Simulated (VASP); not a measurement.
# Electronic density of states of SiC

SiC, cubic, space group F4̄3m (No. 216), a = 4.379 Å. A PBE calculation by VASP (a plane-wave cutoff of 520 eV and 18 × 18 × 18 k-points). The cell was relaxed with PBE. Zero is the top of the valence band.

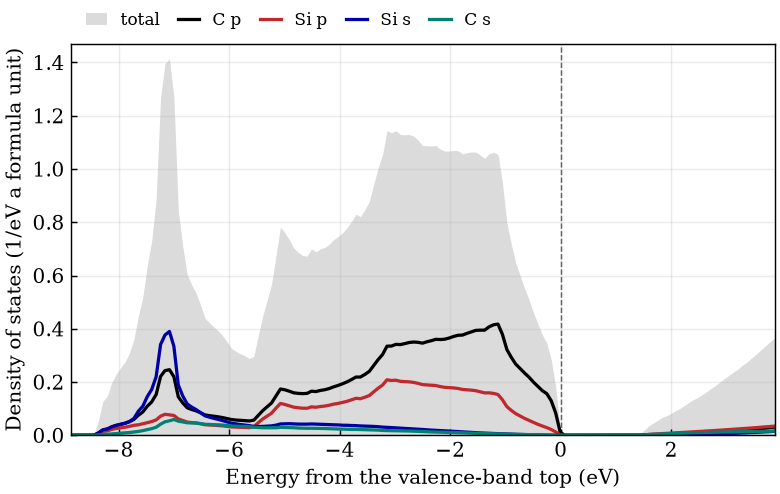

Between 0 and 1.37 eV the mesh has no states: that is the gap. The filled states reach without a break from zero down to about −8.4 eV and hold 6 electrons a formula unit. The run's other 2 electrons a formula unit lie deeper. PBE as a rule gives too small a gap, so the measured one is probably larger. What lies between the atoms' spheres is in the total alone.

The run (VASP, SCF and DOS, PBE, SiC, 2 atoms, k-mesh 18×18×18, cutoff 520 eV) took 14 s on 2 MPI ranks of AMD EPYC 9R45 (Zen 5), shared host.
